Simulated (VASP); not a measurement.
# Lattice of PbSe (Clausthalite) across functionals and dispersion corrections

Which functional gives the lattice of PbSe (Clausthalite) as experiment finds it, and is a dearer one worth its cost? The levels: LDA, PBE, r2SCAN + rVV10, optB86b-vdW, SCAN and revPBE + D3(BJ). LASPH is on for some levels and off for others; the table marks which. The start is a cell from a database of measured crystal structures.

Calculated with VASP 6.6.1; LDA; plane waves and PAW (Pb_d, Se), in the first sound run; inputs show where later runs differ.

## (1) Set-up

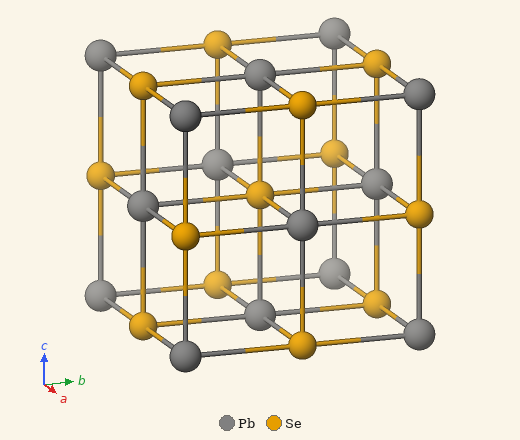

The cell as given, slightly off an axis (lead grey, selenium orange). This picture shows the conventional cell, with its axes. Some periodic images of atoms are drawn too.

Structure file:

```
Pb Se
1.0
     0.00000    3.06065    3.06065
     3.06065    0.00000    3.06065
     3.06065    3.06065    0.00000
Pb Se
1 1
Direct
  0.00000 0.00000 0.00000
  0.50000 0.50000 0.50000
```

## (2) Relaxation with LDA

Properties are meant for the cell that this level of theory prefers, so cell and atoms are relaxed first (ISIF = 3) until forces and stress are small; EDIFFG sets the threshold. LDA, the lowest rung, knows the local density alone.

Contents of INCAR:

```
SYSTEM = PbSe
PREC = Accurate
ENCUT = 520
EDIFF = 1E-06
NELM = 100
ISMEAR = -1
SIGMA = 0.05
LREAL = .FALSE.
ALGO = Normal
GGA = CA
NBANDS = 16
LORBIT = 11
LWAVE = .FALSE.
LCHARG = .FALSE.
KPAR = 2
IBRION = 2
NSW = 60
ISIF = 3
EDIFFG = -0.01
```

Contents of POSCAR:

```
PbSe
1.0
    0.0000000000      3.0606500000      3.0606500000
    3.0606500000      0.0000000000      3.0606500000
    3.0606500000      3.0606500000      0.0000000000
Pb Se
1 1
Direct
    0.0000000000      0.0000000000      0.0000000000
    0.5000000000      0.5000000000      0.5000000000
```

Contents of KPOINTS:

```
Automatic mesh
0
Gamma
6 6 6
0 0 0
```

Potentials, in the order of the species: Pb_d and Se (PBE family, release 64).

Command:

```
> mpirun -np 2 vasp_std
```

Output:

```text
[banner, memory and clock lines left out]
running    2 mpi-ranks, on    1 nodes
 distrk:  each k-point on    1 cores,    2 groups
 distr:  one band on    1 cores,    1 groups

 POSCAR found type information on POSCAR PbSe
 POSCAR found :  2 types and       2 ions
|                                                                             |
|               ----> ADVICE to this user running VASP <----                  |
|                                                                             |
|     You enforced a specific xc type in the INCAR file but a different       |
|     [... a line on the potential file left out ...]
|     I HOPE YOU KNOW WHAT YOU ARE DOING!                                     |
|                                                                             |

 LDA part: xc-table for (Slater(with rela. corr.)+CA(PZ))
 , standard interpolation
 POSCAR, INCAR and KPOINTS ok, starting setup
 FFT: planning ... GRIDC
 FFT: planning ... GRID_SOFT
 FFT: planning ... GRID
 WAVECAR not read
 entering main loop
       N       E                     dE             d eps       ncg     rms          rms(c)
DAV:   1     0.149106780966E+03    0.14911E+03   -0.96801E+03   512   0.128E+03
DAV:   2     0.707414627416E+00   -0.14840E+03   -0.14415E+03   552   0.327E+02
DAV:   3    -0.958239278282E+01   -0.10290E+02   -0.10250E+02   672   0.856E+01
DAV:   4    -0.980193594049E+01   -0.21954E+00   -0.21949E+00   648   0.150E+01
DAV:   5    -0.981061386391E+01   -0.86779E-02   -0.86778E-02   744   0.269E+00    0.261E+00
DAV:   6    -0.950613225712E+01    0.30448E+00   -0.84158E-01   792   0.810E+00    0.142E+00
DAV:   7    -0.949822608736E+01    0.79062E-02   -0.99711E-02   640   0.203E+00    0.775E-01
DAV:   8    -0.949728342694E+01    0.94266E-03   -0.91572E-03   648   0.900E-01    0.121E-01
DAV:   9    -0.949692581190E+01    0.35762E-03   -0.21514E-03   784   0.374E-01    0.418E-02
DAV:  10    -0.949693604732E+01   -0.10235E-04   -0.11804E-04   656   0.102E-01    0.106E-02
DAV:  11    -0.949693680504E+01   -0.75772E-06   -0.65377E-06   696   0.175E-02
   1 F= -.94969368E+01 E0= -.94961119E+01  d E =-.949694E+01
 curvature:   0.00 expect dE= 0.000E+00 dE for cont linesearch  0.000E+00
 trial: gam= 0.00000 g(F)=  0.487E-60 g(S)=  0.386E-01 ort = 0.000E+00 (trialstep = 0.100E+01)
 search vector abs. value=  0.386E-01
 bond charge predicted
       N       E                     dE             d eps       ncg     rms          rms(c)
DAV:   1    -0.100595396445E+02   -0.56260E+00   -0.15483E+01   632   0.623E+01    0.404E+00
DAV:   2    -0.957859585319E+01    0.48094E+00   -0.95866E-01   664   0.182E+01    0.140E+00
DAV:   3    -0.950865803057E+01    0.69938E-01   -0.30489E-01   664   0.900E+00    0.266E-01
DAV:   4    -0.950939211136E+01   -0.73408E-03   -0.79277E-03   528   0.815E-01    0.860E-02
DAV:   5    -0.950945093263E+01   -0.58821E-04   -0.50508E-04   728   0.281E-01    0.400E-02
DAV:   6    -0.950945598897E+01   -0.50563E-05   -0.80104E-05   696   0.641E-02    0.804E-03
DAV:   7    -0.950945385080E+01    0.21382E-05   -0.48886E-06   624   0.178E-02    0.375E-03
DAV:   8    -0.950945378583E+01    0.64970E-07   -0.24484E-06   568   0.159E-02
   2 F= -.95094538E+01 E0= -.95081799E+01  d E =-.125170E-01
 trial-energy change:   -0.012517  1 .order   -0.012040   -0.038649    0.014569
 step:   0.7367(harm=  0.7262)  dis= 0.00000  next Energy=    -9.511363 (dE=-0.144E-01)
 bond charge predicted
       N       E                     dE             d eps       ncg     rms          rms(c)
DAV:   1    -0.954892038296E+01   -0.39467E-01   -0.11325E+00   632   0.183E+01    0.104E+00
DAV:   2    -0.951647519476E+01    0.32445E-01   -0.65430E-02   656   0.440E+00    0.372E-01
DAV:   3    -0.951132335219E+01    0.51518E-02   -0.22032E-02   656   0.241E+00    0.651E-02
DAV:   4    -0.951135645493E+01   -0.33103E-04   -0.54493E-04   544   0.231E-01    0.237E-02
DAV:   5    -0.951135894955E+01   -0.24946E-05   -0.86415E-05   688   0.132E-01    0.113E-02
DAV:   6    -0.951135666177E+01    0.22878E-05   -0.10106E-05   568   0.545E-02    0.215E-03
DAV:   7    -0.951135652339E+01    0.13838E-06   -0.59295E-07   376   0.814E-03
   3 F= -.95113565E+01 E0= -.95100943E+01  d E =-.144197E-01
 curvature:  -0.36 expect dE=-0.114E-05 dE for cont linesearch -0.114E-05
 trial: gam=-0.00894 g(F)=  0.478E-60 g(S)=  0.315E-05 ort = 0.349E-03 (trialstep = 0.947E+00)
 search vector abs. value=  0.356E-09
 reached required accuracy - stopping structural energy minimisation
```

Elapsed: 13 s, on 2 MPI ranks of Intel Xeon Platinum 8488C (Sapphire Rapids), shared host; peak memory 0.31 GiB.

The logs omit lines about the potential files and the build; timing stands in the text.

From OUTCAR (step 2):

```text
ion  position               nearest neighbor table
   1  0.000  0.000  0.000-   2 3.06   2 3.06   2 3.06   2 3.06   2 3.06   2 3.06
   2  0.500  0.500  0.500-   1 3.06   1 3.06   1 3.06   1 3.06   1 3.06   1 3.06

  LATTYP: Found a face centered cubic cell.
 ALAT       =     6.1213000000

 Subroutine GETGRP returns: Found 48 space group operations
 (whereof 48 operations were pure point group operations)

The static configuration has the point symmetry O_h .

 Found     16 irreducible k-points:

   k-points           NKPTS =     16   k-points in BZ     NKDIM =     16   number of bands    NBANDS=     16

   dimension x,y,z NGX =    32 NGY =   32 NGZ =   32
   dimension x,y,z NGXF=    64 NGYF=   64 NGZF=   64

   ENCUT  =  520.0 eV  38.22 Ry    6.18 a.u.   8.05  8.05  8.05*2*pi/ulx,y,z

   NELECT =      20.0000    total number of electrons

 k-points in reciprocal lattice and weights: Automatic mesh
   0.00000000  0.00000000  0.00000000       0.005
   0.16666667  0.00000000  0.00000000       0.037
   0.33333333  0.00000000  0.00000000       0.037
   0.50000000  0.00000000  0.00000000       0.019
   0.16666667  0.16666667  0.00000000       0.028
   0.33333333  0.16666667  0.00000000       0.111
   0.50000000  0.16666667  0.00000000       0.111
  -0.33333333  0.16666667  0.00000000       0.111
  -0.16666667  0.16666667  0.00000000       0.056
[...]
-0.33333333  0.33333333  0.16666667       0.111
  -0.33333333  0.50000000  0.16666667       0.056

 average (electrostatic) potential at core
       1 -91.8418       2 -52.5154

 E-fermi :   5.3014

 k-point     1 :       0.0000    0.0000    0.0000
  band No.  band energies     occupation
    ...
      6      -8.7123      2.00000
      7      -1.0723      2.00000
      8       3.1956      2.00000
      9       3.1956      2.00000
     10       3.1956      2.00000
     11       9.9415      0.00000
     12       9.9415      0.00000
     13       9.9415      0.00000
     14      11.6479      0.00000
     15      11.6479      0.00000
    ...

 k-point     2 :       0.1667    0.0000    0.0000
  band No.  band energies     occupation
    ...
      6      -8.4881      2.00000
      7      -1.8140      2.00000
      8       3.2762      2.00000
      9       3.2762      2.00000
     10       3.7070      2.00000
     11       8.2956      0.00000
     12       8.8328      0.00000
     13       8.8328      0.00000
     14      11.4120      0.00000
     15      12.2466      0.00000
    ...

 k-point     3 :       0.3333    0.0000    0.0000
  band No.  band energies     occupation
    ...
      6      -7.9244      2.00000
      7      -3.1497      2.00000
      8       3.4953      2.00000
      9       3.4953      2.00000
     10       4.5091      2.00000
     11       6.4740      0.00000
     12       7.3854      0.00000
     13       7.3854      0.00000
     14      12.2076      0.00000
     15      13.7354      0.00000
    ...

  Total       -0.0065929     -0.0065929     -0.0065929     -0.0000000     -0.0000000      0.0000000
  in kB       -0.1915794     -0.1915794     -0.1915794     -0.0000000     -0.0000000      0.0000000
  external PRESSURE =      -0.1915794 kB  Pullay stress =       0.0000000 kB

  energy-cutoff  :      520.00
  volume of cell :       55.14
      direct lattice vectors                 reciprocal lattice vectors
    -0.000000000  3.020903789  3.020903789    -0.165513381  0.165513381  0.165513381
     3.020903789 -0.000000000  3.020903789     0.165513381 -0.165513381  0.165513381
     3.020903789  3.020903789  0.000000000     0.165513381  0.165513381 -0.165513381

 POSITION                                       TOTAL-FORCE (eV/Angst)
 -----------------------------------------------------------------------------------
      0.00000      0.00000      0.00000        -0.000000     -0.000000     -0.000000
      3.02090      3.02090      3.02090         0.000000      0.000000      0.000000
 -----------------------------------------------------------------------------------
    total drift:                                0.000000     -0.000000     -0.000000

  FREE ENERGIE OF THE ION-ELECTRON SYSTEM (eV)
  ---------------------------------------------------
  free  energy   TOTEN  =        -9.5113565234 eV

  energy  without entropy=       -9.5088320322  energy(sigma->0) =       -9.51009428

 reached required accuracy - stopping structural energy minimisation

 total charge
# of ion       s       p       d       tot
------------------------------------------
    1        1.454   0.578   9.842  11.874
    2        1.478   2.314   0.021   3.813
--------------------------------------------------
tot          2.932   2.892   9.863  15.687

[... 3 further parts left out ...]
```

CONTCAR:

```
PbSe
   1.00000000000000
    -0.0000000000000000    3.0209037887599210    3.0209037887599210
     3.0209037887599210   -0.0000000000000000    3.0209037887599210
     3.0209037887599210    3.0209037887599210    0.0000000000000000
  Pb              Se
     1     1
Direct
     0.0000000000000000    0.0000000000000000    0.0000000000000000
     0.5000000000000000    0.5000000000000000    0.5000000000000000
```

The gap is read on the k-mesh alone, so it is an upper bound where the band edges lie off the mesh. The gap is under twice the smearing width, so the edge states are partly filled and the run can't tell a small gap from a semimetal. The PAW data sets were made with PBE, though LDA sets exist; this is a small mismatch. The run keeps the 48 symmetry operations of its start, so it cannot find a distortion of lower symmetry.

Relaxation path:

| step | energy less that of the first step (eV) | largest force (eV/Å) | pressure (GPa) | volume (Å³) |
| --- | --- | --- | --- | --- |
| 1 | 0.0000 | 0.0000 | -2.04 | 57.34 |
| 2 | -0.0125 | 0.0000 | 0.81 | 54.36 |
| 3 | -0.0144 | 0.0000 | -0.02 | 55.14 |

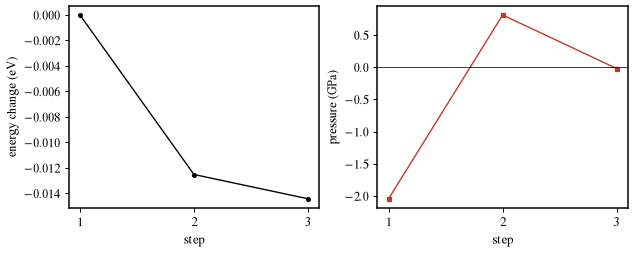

Energy and pressure along the relaxation.

| conventional cell, symmetrised | before | after | change |
| --- | --- | --- | --- |
| a (Å) | 6.121 | 6.042 | -1.3 % |
| b (Å) | 6.121 | 6.042 | -1.3 % |
| c (Å) | 6.121 | 6.042 | -1.3 % |
| volume (Å³/atom) | 28.67 | 27.57 | -3.8 % |

The relaxed structure:

```
Pb Se
1.0
     0.00000    3.02090    3.02090
     3.02090    0.00000    3.02090
     3.02090    3.02090    0.00000
Pb Se
1 1
Direct
  0.00000 0.00000 0.00000
  0.50000 0.50000 0.50000
```

Numbers from this step:

```yaml
electrons: 20
bands: 16
irreducible_k_points: 16
symmetry_operations: 48
free_energy_toten: -9.511 eV
energy_at_zero_smearing: -9.510 eV
fermi_energy: 5.301 eV
pressure: -0.01916 GPa
metallic: no
valence_top_at_k: 0.5, 0, 0
conduction_bottom_at_k: 0.5, 0, 0
least_direct_gap_at_k: 0.5, 0, 0
scf_cycles_over_all_ionic_steps: 26
gap_on_the_k_mesh: 0.03060 eV
least_direct_gap_on_the_k_mesh: 0.03060 eV
```

It ends with forces that vanish by symmetry and a pressure of -0.02 GPa. The volume lies -3.8 % from that of the database's start, which holds the thermal and zero-point expansion of its experiment. LDA is known to overbind. The conventional cell has a = 6.042 Å.

(Part 1 of 3 ends here.)

[Lines on the potential files, build, host, timing and source positions are cut from VASP's logs without a mark.]

[Logs are printed without paths, hosts, clocks, repeated set-up lines and the standing remarks that a program may print on its own settings, such as how far it seeks lower states.]

[Hosts, paths, dates, database ids (printed as entryN), source tags and the programs' standing remarks are cut or masked in the printed files.]

[A measured line is paired with the nearest computed mode of its activity, which favours agreement.]

[In band tables of VASP the shares of atoms and orbitals are scaled to a sum of 1 inside the atoms' spheres.]
